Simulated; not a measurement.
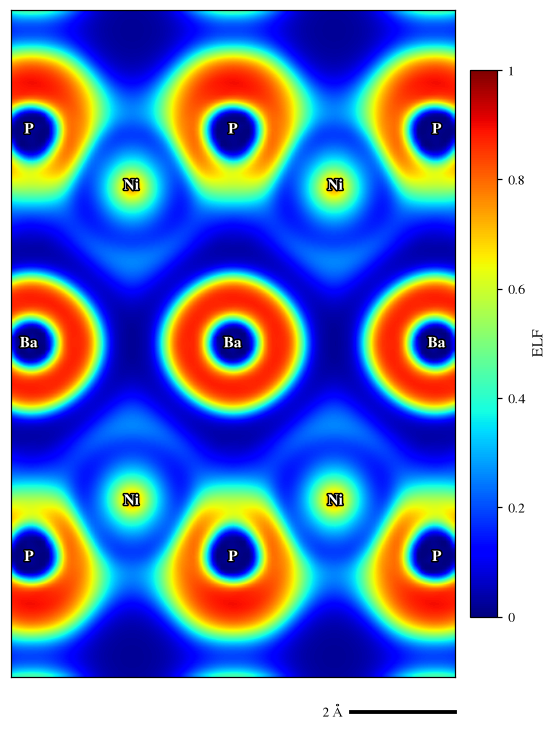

BaNi₂P₂. ELF on the (100) plane of the conventional cell.

Space group I4/mmm; a structure from a database of computed crystals, not necessarily the ambient phase; the program warned that a starting moment wasn't kept; spin-polarised, but the moments vanished.

All numbers below come from DFT PBEsol, plane waves, PAW.

In a PAW calculation such maps are meaningful between the atoms, not at the nuclei.

**What does the map show?**

The section cuts through Ba, Ni and P sites.
Ni–P (2.23 Å): the ELF peaks at about 0.80 in the valence shell of P, 0.8 Å from its nucleus, and is about 0.50 at the midpoint.
The features right at Ba and Ni lie inside the PAW spheres, where the map follows smoothed inner orbitals and isn't to be read closely.

**Does the calculation give a band gap?**

It is metallic or semimetallic at this level of theory: no gap opens.

Time and hardware: the run behind this (5 atoms in its input) took 8.4 min of wall time on one thread of Arm Neoverse V1. The host was shared with other jobs. The program was a development build.
